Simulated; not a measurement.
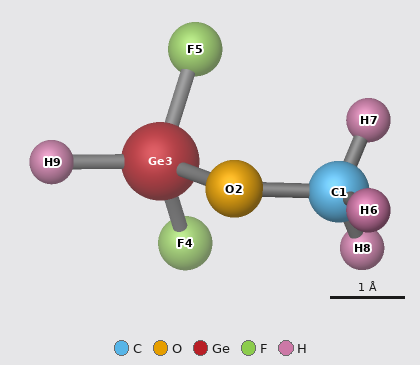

**Figure 1.** The structure as given in the input (ball-and-stick view, seen at a tilt; atoms are numbered from 1 in the order of the input). Sticks mark near contacts.

# CH4F2GeO: molecular dynamics (part 1 of 2)

System: CH4F2GeO, SMILES C[O][GeH]([F])[F].
Method: RKS BLYP/6-31G*.

The geometry comes from this level: PBE0-D4/def2-TZVP. Figures and captions count atoms from 1; the log counts them from 0 in places.

## Output
```
Functional definition: BLYP
  name "BLYP"
  cite "Becke, Phys. Rev. A 38, 3098 (1988) doi:10.1103/PhysRevA.38.3098"
  cite "Lee, Yang & Parr, Phys. Rev. B 37, 785 (1988) doi:10.1103/PhysRevB.37.785"
  parameter beta = 0.0042
  parameter a = 0.04918
  parameter b = 0.132
  parameter c = 0.2533
  parameter d = 0.349
  exchange = b88_x(beta = beta)
  correlation = lyp_c(a = a, b = b, c = c, d = d)
1097 factors; their error is unknown
mean field evaluation 1: about -65086.4072 eV, gradient 7.3e1 eV
mean field evaluation 2: about -65045.7637 eV, gradient 1.7e2 eV
mean field evaluation 4: about -65095.2792 eV, gradient 1.4e1 eV
mean field evaluation 8: about -65095.5718 eV, gradient 2.2e-1 eV
mean field evaluation 16: about -65095.5217 eV, gradient 2.2e-4 eV
mean field -65095.52167570 eV, -2392.2162982527 hartree, gradient 3.8e-5 eV, S^2 0.000000; 0 other end points of the search recorded, 0 dependent functions left out
the calculation of the forces begins
reference -65095.52199722 eV, -2392.2163100684 hartree; 34, 34 occupied and 69, 69 virtual orbitals, 1097 factors
md step     0: t =     0.00 fs  T =   300.0 K  F+E_penalty+E_count = -65095.52167570 eV  E_kin = 0.271446 eV  conserved = -65095.25022970 eV  (28 SCF iters)
these checks for a lower state are left out or cut short: starts, cluster_reference, orbital_swaps, neighbouring_geometries, increment
1097 factors; their error is unknown
mean field -65095.52232967 eV, -2392.2163222856 hartree, gradient 1.7e-5 eV, S^2 0.000000; 0 other end points of the search recorded, 0 dependent functions left out
the calculation of the forces begins
reference -65095.52265118 eV, -2392.2163341008 hartree; 34, 34 occupied and 69, 69 virtual orbitals, 1097 factors
md step     1: t =     0.50 fs  T =   300.7 K  F+E_penalty+E_count = -65095.52232967 eV  E_kin = 0.272123 eV  conserved = -65095.25020713 eV  (31 SCF iters)
[... from here on the SCF iterations and repeated set-up lines of each step are left out, up to the last step ...]
md step     2: t =     1.00 fs  T =   295.0 K  F+E_penalty+E_count = -65095.51705023 eV  E_kin = 0.266930 eV  conserved = -65095.25012032 eV  (31 SCF iters)
md step     3: t =     1.50 fs  T =   284.2 K  F+E_penalty+E_count = -65095.50712561 eV  E_kin = 0.257119 eV  conserved = -65095.25000617 eV  (31 SCF iters)
md step     4: t =     2.00 fs  T =   270.1 K  F+E_penalty+E_count = -65095.49429474 eV  E_kin = 0.244393 eV  conserved = -65095.24990155 eV  (31 SCF iters)
md step     5: t =     2.50 fs  T =   254.6 K  F+E_penalty+E_count = -65095.48018853 eV  E_kin = 0.230362 eV  conserved = -65095.24982703 eV  (31 SCF iters)
md step     6: t =     3.00 fs  T =   239.0 K  F+E_penalty+E_count = -65095.46600282 eV  E_kin = 0.216220 eV  conserved = -65095.24978271 eV  (31 SCF iters)
md step     7: t =     3.50 fs  T =   224.0 K  F+E_penalty+E_count = -65095.45247427 eV  E_kin = 0.202718 eV  conserved = -65095.24975666 eV  (31 SCF iters)
md step     8: t =     4.00 fs  T =   210.3 K  F+E_penalty+E_count = -65095.44005320 eV  E_kin = 0.190319 eV  conserved = -65095.24973443 eV  (31 SCF iters)
md step     9: t =     4.50 fs  T =   198.3 K  F+E_penalty+E_count = -65095.42910911 eV  E_kin = 0.179399 eV  conserved = -65095.24970972 eV  (31 SCF iters)
md step    10: t =     5.00 fs  T =   188.3 K  F+E_penalty+E_count = -65095.42003721 eV  E_kin = 0.170354 eV  conserved = -65095.24968342 eV  (31 SCF iters)
md step    11: t =     5.50 fs  T =   180.8 K  F+E_penalty+E_count = -65095.41325491 eV  E_kin = 0.163595 eV  conserved = -65095.24965993 eV  (30 SCF iters)
md step    12: t =     6.00 fs  T =   176.3 K  F+E_penalty+E_count = -65095.40914466 eV  E_kin = 0.159503 eV  conserved = -65095.24964196 eV  (32 SCF iters)
md step    13: t =     6.50 fs  T =   175.0 K  F+E_penalty+E_count = -65095.40801442 eV  E_kin = 0.158386 eV  conserved = -65095.24962889 eV  (32 SCF iters)
md step    14: t =     7.00 fs  T =   177.4 K  F+E_penalty+E_count = -65095.41009739 eV  E_kin = 0.160477 eV  conserved = -65095.24961995 eV  (32 SCF iters)
md step    15: t =     7.50 fs  T =   183.4 K  F+E_penalty+E_count = -65095.41554592 eV  E_kin = 0.165926 eV  conserved = -65095.24962022 eV  (32 SCF iters)
md step    16: t =     8.00 fs  T =   193.1 K  F+E_penalty+E_count = -65095.42434006 eV  E_kin = 0.174697 eV  conserved = -65095.24964345 eV  (32 SCF iters)
md step    17: t =     8.50 fs  T =   206.0 K  F+E_penalty+E_count = -65095.43607593 eV  E_kin = 0.186369 eV  conserved = -65095.24970710 eV  (31 SCF iters)
md step    18: t =     9.00 fs  T =   220.9 K  F+E_penalty+E_count = -65095.44971463 eV  E_kin = 0.199895 eV  conserved = -65095.24981974 eV  (32 SCF iters)
md step    19: t =     9.50 fs  T =   236.0 K  F+E_penalty+E_count = -65095.46348279 eV  E_kin = 0.213516 eV  conserved = -65095.24996642 eV  (32 SCF iters)
md step    20: t =    10.00 fs  T =   248.7 K  F+E_penalty+E_count = -65095.47512072 eV  E_kin = 0.225012 eV  conserved = -65095.25010861 eV  (31 SCF iters)
md step    21: t =    10.50 fs  T =   256.7 K  F+E_penalty+E_count = -65095.48249027 eV  E_kin = 0.232294 eV  conserved = -65095.25019593 eV  (31 SCF iters)
md step    22: t =    11.00 fs  T =   258.8 K  F+E_penalty+E_count = -65095.48432592 eV  E_kin = 0.234132 eV  conserved = -65095.25019356 eV  (31 SCF iters)
md step    23: t =    11.50 fs  T =   254.9 K  F+E_penalty+E_count = -65095.48075001 eV  E_kin = 0.230649 eV  conserved = -65095.25010086 eV  (31 SCF iters)
md step    24: t =    12.00 fs  T =   246.8 K  F+E_penalty+E_count = -65095.47326853 eV  E_kin = 0.223315 eV  conserved = -65095.24995334 eV  (31 SCF iters)
md step    25: t =    12.50 fs  T =   237.0 K  F+E_penalty+E_count = -65095.46422419 eV  E_kin = 0.214419 eV  conserved = -65095.24980515 eV  (31 SCF iters)
md step    26: t =    13.00 fs  T =   228.0 K  F+E_penalty+E_count = -65095.45596823 eV  E_kin = 0.206265 eV  conserved = -65095.24970344 eV  (32 SCF iters)
md step    27: t =    13.50 fs  T =   221.6 K  F+E_penalty+E_count = -65095.45013631 eV  E_kin = 0.200467 eV  conserved = -65095.24966888 eV  (32 SCF iters)
md step    28: t =    14.00 fs  T =   218.4 K  F+E_penalty+E_count = -65095.44731688 eV  E_kin = 0.197624 eV  conserved = -65095.24969336 eV  (32 SCF iters)
md step    29: t =    14.50 fs  T =   218.2 K  F+E_penalty+E_count = -65095.44715795 eV  E_kin = 0.197406 eV  conserved = -65095.24975160 eV  (32 SCF iters)
these checks for a lower state are left out or cut short: starts, cluster_reference, orbital_swaps, neighbouring_geometries, increment
1097 factors; their error is unknown
mean field -65095.44874400 eV, -2392.2136180623 hartree, gradient 2.3e-5 eV, S^2 0.000000; 0 other end points of the search recorded, 0 dependent functions left out
the calculation of the forces begins
reference -65095.44906826 eV, -2392.2136299784 hartree; 34, 34 occupied and 69, 69 virtual orbitals, 1097 factors
1097 factors; their error is unknown
mean field evaluation 256: about -65095.1704 eV, gradient 1.4e1 eV
mean field -65095.44874400 eV, -2392.2136180623 hartree, gradient 2.3e-5 eV, S^2 0.000000; 1 other end points of the search recorded, 0 dependent functions left out
the calculation of the forces begins
reference -65095.44906826 eV, -2392.2136299784 hartree; 34, 34 occupied and 69, 69 virtual orbitals, 1097 factors
md step    30: t =    15.00 fs  T =   219.9 K  F+E_penalty+E_count = -65095.44874400 eV  E_kin = 0.198927 eV  conserved = -65095.24981712 eV  (30 SCF iters)
```

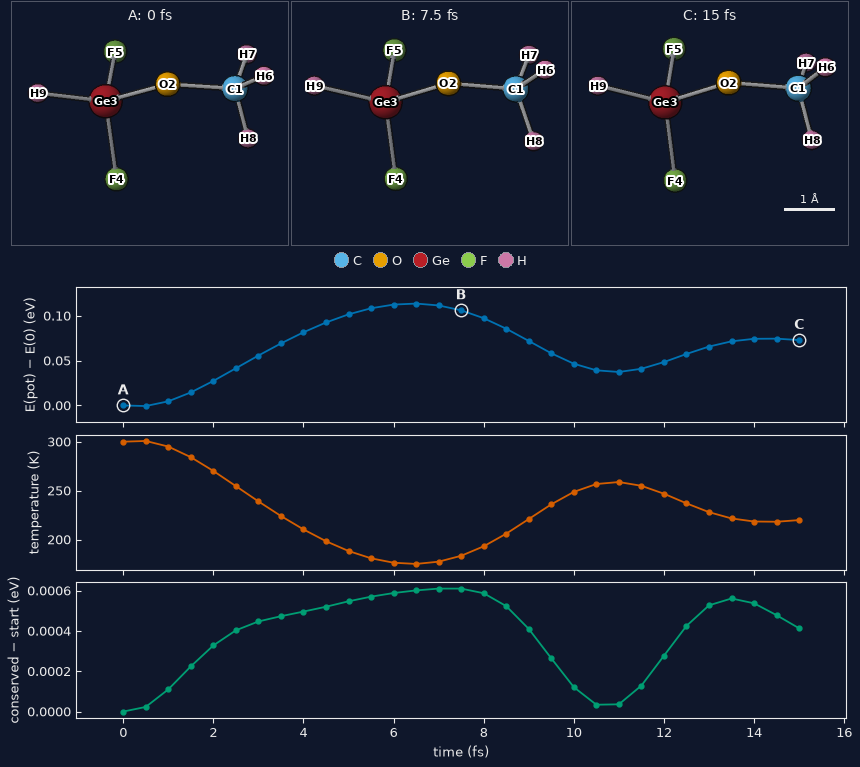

**Figure 2.** Frames of the molecular dynamics (ball-and-stick, seen at a tilt) above the curves, on which the letters mark them. The trajectory kept here has 31 frames over 15 fs. The temperature starts at 300 K, ranges from 175 to 301 K and averages 228 K over the second half. The potential energy ends 0.073 eV above its first value. The conserved quantity stays within 0.00061 eV. After an unweighted best fit of the last frame on the first, the root-mean-square displacement is 0.12 Å, and H7 has moved furthest (0.19 Å).

```
Total energy: -65095.44906826 eV, -2392.2136299784 hartree
Atom 0 at     0.053019    -1.467361    -0.187441 Å, force     0.524126     1.171125    -0.114671 eV/Å
Atom 1 at    -0.121618    -0.430757     0.862326 Å, force    -0.038777     0.419206    -0.702666 eV/Å
Atom 2 at    -0.075756     1.315073     0.343498 Å, force     1.669083    -1.087840    -0.000764 eV/Å
Atom 3 at    -1.239311     1.646402    -0.887845 Å, force    -0.546570     0.148755    -0.443896 eV/Å
Atom 4 at     1.503792     1.647090    -0.423082 Å, force    -0.660225    -0.232394     0.094670 eV/Å
Atom 5 at     0.132078    -2.399455     0.391585 Å, force     0.223381    -0.070345    -0.380549 eV/Å
Atom 6 at     0.951286    -1.221502    -0.843673 Å, force    -0.531702    -0.554392     0.854419 eV/Å
Atom 7 at    -0.810700    -1.483607    -0.867508 Å, force    -0.263584    -0.160419     0.116248 eV/Å
Atom 8 at    -0.083366     2.228375     1.540633 Å, force    -0.375731     0.366306     0.577209 eV/Å
Dipole moment:    -0.118662    -0.187864     0.138470 e Å
```

## Trajectory as extended XYZ (Å, eV, eV/Å), 31 frames, from step=0 to step=30
```
9
Properties=species:S:1:pos:R:3:forces:R:3 step=0 time_fs=0.0 energy=-65095.52168 temperature=300.0
C     0.0481   -1.3947   -0.1715    0.0624  -0.3220  -0.3594
O    -0.1264   -0.3726    0.7996   -0.1811  -0.5272   1.0745
Ge   -0.0596    1.3048    0.3524   -0.0519   0.5478   0.2891
F    -1.2228    1.6101   -0.8803   -0.7132   0.2165  -0.6895
F     1.4425    1.6245   -0.4268    0.8982   0.2251  -0.4144
H    -0.0366   -2.3499    0.3479   -0.0266  -0.3301   0.1648
H     1.0339   -1.3354   -0.6418    0.3265  -0.0053  -0.1740
H    -0.7219   -1.3454   -0.9467   -0.2479  -0.0097  -0.2739
H    -0.2687    2.2124    1.5500   -0.0663   0.2049   0.3828
9
Properties=species:S:1:pos:R:3:forces:R:3 step=1 time_fs=0.5 energy=-65095.52233 temperature=300.7
C     0.0466   -1.3941   -0.1724    0.4818  -0.4342  -0.2694
O    -0.1258   -0.3745    0.8008   -0.1957  -0.4599   1.0279
Ge   -0.0607    1.3050    0.3516    0.0788   0.5740   0.4599
F    -1.2212    1.6107   -0.8786   -0.7867   0.2344  -0.7533
F     1.4439    1.6252   -0.4262    0.8539   0.2074  -0.4042
H    -0.0254   -2.3500    0.3463   -0.0587  -0.3508   0.2182
H     1.0425   -1.3430   -0.6418    0.0572   0.0536  -0.1225
H    -0.7258   -1.3603   -0.9373   -0.3569   0.0593  -0.4352
H    -0.2547    2.2214    1.5544   -0.0736   0.1162   0.2786
9
Properties=species:S:1:pos:R:3:forces:R:3 step=2 time_fs=1.0 energy=-65095.51705 temperature=295.0
C     0.0452   -1.3936   -0.1734    0.8598  -0.5649  -0.1873
O    -0.1252   -0.3765    0.8022   -0.2091  -0.3969   0.9749
Ge   -0.0618    1.3052    0.3507    0.2114   0.6059   0.6354
F    -1.2198    1.6113   -0.8770   -0.8578   0.2520  -0.8148
F     1.4454    1.6260   -0.4256    0.8060   0.1890  -0.3922
H    -0.0142   -2.3509    0.3453   -0.0872  -0.3399   0.2518
H     1.0513   -1.3504   -0.6421   -0.2061   0.1132  -0.0739
H    -0.7305   -1.3749   -0.9290   -0.4351   0.1202  -0.5603
H    -0.2410    2.2306    1.5596   -0.0820   0.0215   0.1664
9
Properties=species:S:1:pos:R:3:forces:R:3 step=3 time_fs=1.5 energy=-65095.50713 temperature=284.2
C     0.0439   -1.3931   -0.1744    1.1651  -0.7129  -0.1198
O    -0.1246   -0.3785    0.8038   -0.2208  -0.3382   0.9160
Ge   -0.0629    1.3054    0.3498    0.3457   0.6393   0.8099
F    -1.2185    1.6120   -0.8756   -0.9259   0.2690  -0.8736
F     1.4471    1.6267   -0.4252    0.7550   0.1701  -0.3786
H    -0.0033   -2.3526    0.3448   -0.1132  -0.2984   0.2648
H     1.0596   -1.3576   -0.6426   -0.4450   0.1730  -0.0347
H    -0.7363   -1.3893   -0.9221   -0.4690   0.1729  -0.6361
H    -0.2275    2.2400    1.5651   -0.0920  -0.0749   0.0520
9
Properties=species:S:1:pos:R:3:forces:R:3 step=4 time_fs=2.0 energy=-65095.49429 temperature=270.1
C     0.0429   -1.3929   -0.1755    1.3768  -0.8747  -0.0725
O    -0.1241   -0.3806    0.8055   -0.2305  -0.2830   0.8520
Ge   -0.0639    1.3056    0.3490    0.4812   0.6702   0.9781
F    -1.2173    1.6127   -0.8742   -0.9905   0.2853  -0.9294
F     1.4488    1.6275   -0.4247    0.7014   0.1508  -0.3637
H     0.0074   -2.3550    0.3450   -0.1379  -0.2305   0.2585
H     1.0669   -1.3643   -0.6432   -0.6461   0.2319  -0.0087
H    -0.7432   -1.4033   -0.9166   -0.4500   0.2188  -0.6550
H    -0.2141    2.2491    1.5708   -0.1044  -0.1688  -0.0594
9
Properties=species:S:1:pos:R:3:forces:R:3 step=5 time_fs=2.5 energy=-65095.48019 temperature=254.6
C     0.0422   -1.3928   -0.1766    1.4856  -1.0446  -0.0469
O    -0.1236   -0.3828    0.8073   -0.2380  -0.2310   0.7837
Ge   -0.0649    1.3059    0.3483    0.6171   0.6954   1.1356
F    -1.2162    1.6135   -0.8730   -1.0511   0.3007  -0.9815
F     1.4506    1.6283   -0.4243    0.6455   0.1310  -0.3478
H     0.0177   -2.3580    0.3458   -0.1623  -0.1430   0.2356
H     1.0726   -1.3705   -0.6438   -0.8009   0.2888   0.0019
H    -0.7511   -1.4168   -0.9128   -0.3766   0.2594  -0.6171
H    -0.2011    2.2578    1.5763   -0.1193  -0.2567  -0.1635
9
Properties=species:S:1:pos:R:3:forces:R:3 step=6 time_fs=3.0 energy=-65095.46600 temperature=239.0
C     0.0417   -1.3929   -0.1777    1.4930  -1.2151  -0.0397
O    -0.1231   -0.3850    0.8092   -0.2432  -0.1813   0.7120
Ge   -0.0660    1.3061    0.3475    0.7522   0.7118   1.2789
F    -1.2153    1.6143   -0.8719   -1.1071   0.3150  -1.0298
F     1.4525    1.6291   -0.4240    0.5880   0.1110  -0.3311
H     0.0276   -2.3614    0.3472   -0.1869  -0.0445   0.2001
H     1.0763   -1.3760   -0.6444   -0.9042   0.3423  -0.0037
H    -0.7600   -1.4296   -0.9104   -0.2551   0.2965  -0.5298
H    -0.1883    2.2659    1.5815   -0.1365  -0.3358  -0.2569
9
Properties=species:S:1:pos:R:3:forces:R:3 step=7 time_fs=3.5 energy=-65095.45247 temperature=224.0
C     0.0416   -1.3932   -0.1787    1.4089  -1.3778  -0.0432
O    -0.1227   -0.3872    0.8113   -0.2461  -0.1334   0.6375
Ge   -0.0670    1.3064    0.3468    0.8853   0.7174   1.4052
F    -1.2145    1.6151   -0.8709   -1.1581   0.3282  -1.0737
F     1.4545    1.6299   -0.4237    0.5291   0.0909  -0.3139
H     0.0371   -2.3648    0.3491   -0.2116   0.0561   0.1565
H     1.0779   -1.3807   -0.6450   -0.9535   0.3915  -0.0256
H    -0.7695   -1.4418   -0.9092   -0.0981   0.3312  -0.4059
H    -0.1758    2.2732    1.5860   -0.1558  -0.4040  -0.3371
9
Properties=species:S:1:pos:R:3:forces:R:3 step=8 time_fs=4.0 energy=-65095.44005 temperature=210.3
C     0.0417   -1.3938   -0.1798    1.2482  -1.5240  -0.0471
O    -0.1223   -0.3894    0.8134   -0.2468  -0.0867   0.5609
Ge   -0.0679    1.3067    0.3462    1.0150   0.7106   1.5127
F    -1.2139    1.6160   -0.8701   -1.2035   0.3400  -1.1127
F     1.4566    1.6307   -0.4234    0.4693   0.0706  -0.2964
H     0.0461   -2.3681    0.3513   -0.2356   0.1505   0.1091
H     1.0773   -1.3844   -0.6457   -0.9481   0.4351  -0.0634
H    -0.7792   -1.4531   -0.9091    0.0785   0.3636  -0.2609
H    -0.1637    2.2796    1.5897   -0.1769  -0.4599  -0.4022
9
Properties=species:S:1:pos:R:3:forces:R:3 step=9 time_fs=4.5 energy=-65095.42911 temperature=198.3
C     0.0421   -1.3948   -0.1810    1.0274  -1.6456  -0.0413
O    -0.1220   -0.3917    0.8156   -0.2454  -0.0406   0.4829
Ge   -0.0689    1.3071    0.3455    1.1402   0.6904   1.5999
F    -1.2134    1.6169   -0.8694   -1.2430   0.3504  -1.1466
F     1.4587    1.6315   -0.4232    0.4090   0.0504  -0.2787
H     0.0546   -2.3711    0.3538   -0.2579   0.2316   0.0621
H     1.0743   -1.3871   -0.6465   -0.8888   0.4725  -0.1168
H    -0.7887   -1.4636   -0.9096    0.2578   0.3931  -0.1102
H    -0.1521    2.2848    1.5925   -0.1991  -0.5023  -0.4512
9
Properties=species:S:1:pos:R:3:forces:R:3 step=10 time_fs=5.0 energy=-65095.42004 temperature=188.3
C     0.0427   -1.3960   -0.1821    0.7626  -1.7358  -0.0174
O    -0.1216   -0.3939    0.8179   -0.2422   0.0052   0.4040
Ge   -0.0697    1.3074    0.3450    1.2594   0.6562   1.6658
F    -1.2130    1.6179   -0.8688   -1.2761   0.3592  -1.1749
F     1.4609    1.6324   -0.4230    0.3484   0.0303  -0.2611
H     0.0624   -2.3734    0.3564   -0.2769   0.2939   0.0186
H     1.0693   -1.3887   -0.6476   -0.7779   0.5031  -0.1846
H    -0.7976   -1.4731   -0.9103    0.4247   0.4185   0.0328
H    -0.1409    2.2889    1.5941   -0.2220  -0.5307  -0.4833
```

Run time: the run behind this (9 atoms in its input) needed 54 s of wall time on 4 threads of Arm Neoverse N1. Command: `dft run in.yaml --threads 4 --pin off --events-out ev --progress --plain --max-ram 10444MiB`. The host was shared with other jobs. The program was a development build.
